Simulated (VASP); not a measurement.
# How the atoms of CoSi₂ vibrate

CoSi₂ (space group Fm3̄m, No. 225); a = 5.306 Å. Drawn are two of the zone-centre modes. The arrows give direction and relative size of each atom's displacement. Modes computed with r²SCAN+rVV10 in VASP (12 × 12 × 12 k-points), at the computed lattice constants.

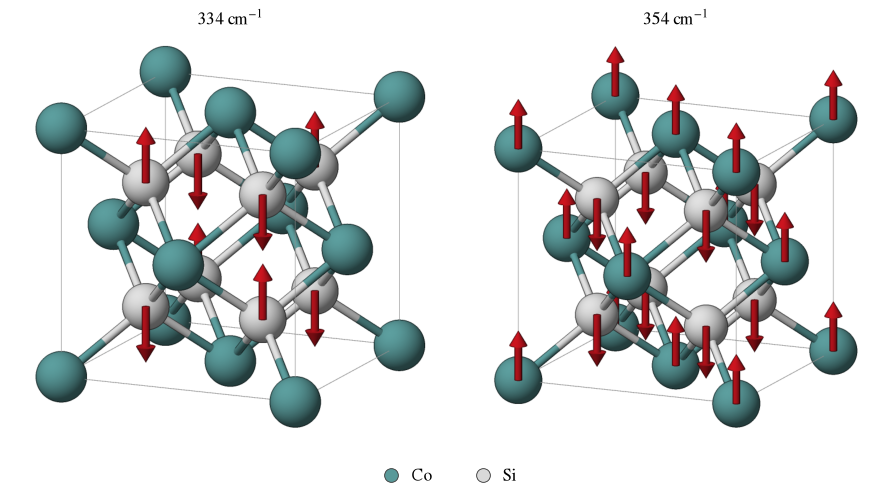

- The mode at 334 cm⁻¹ is threefold, so the motion can also point elsewhere; in it the Co atom stays at rest and the Si atoms move.
- The mode at 354 cm⁻¹ is threefold, so the motion can also point elsewhere; in it Si has 51 % of the kinetic energy.

The run is spin-polarised.

Measured cost: 24 min on 8 MPI ranks of AMD EPYC 7R43 (Zen 3), shared host (VASP, finite displacements, r2SCAN+rVV10, spin-polarised, CoSi2, 3 atoms, k-mesh 12×12×12, cutoff 450 eV).
